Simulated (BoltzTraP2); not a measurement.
# BaTe: the thermopower peaks and the band gap

BaTe, cubic, space group Fm3̄m (No. 225); a = 7.065 Å. Bands from the unnamed code with r²SCAN, interpolated and summed by BoltzTraP2 with a constant relaxation time.

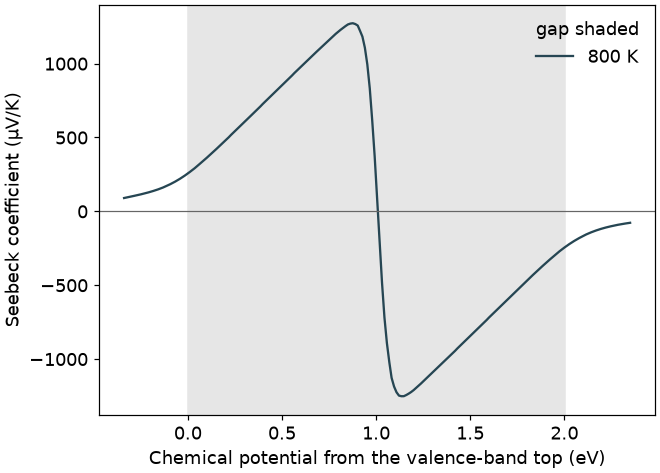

At 800 K S reaches 1273 µV/K on the hole side of the gap and −1252 µV/K on the electron side. It passes through zero at 1.01 eV, where the parts of holes and electrons cancel, close to the middle of the gap. The rule of Goldsmid and Sharp, E_g ≈ 2e|S|T at the largest |S|, gives 2.04 eV; the gap of these bands is 2.00 eV. r²SCAN tends to make gaps too small, and the peaks with them. Spin–orbit coupling is left out; it would split the bands at the edges, which can change the curves for holes most.

Values given without a source come from calculations.

Measured cost of this study's runs, whether or not they are used above (r2SCAN, BaTe, 2 atoms), all on 2 threads of Arm Neoverse V2, shared host:

| program | run | k-mesh | cutoff | dense mesh | wall time |
| --- | --- | --- | --- | --- | --- |
| unnamed code | SCF | 8×8×8 | 500 eV | – | 4 s |
| unnamed code | SCF, dense-mesh levels and bands, from a saved state | 8×8×8 | 500 eV | 14×14×14 | 11 s |
| BoltzTraP2 | BoltzTraP2 interpolation and integration | – | – | 14×14×14 | 3.8 s |
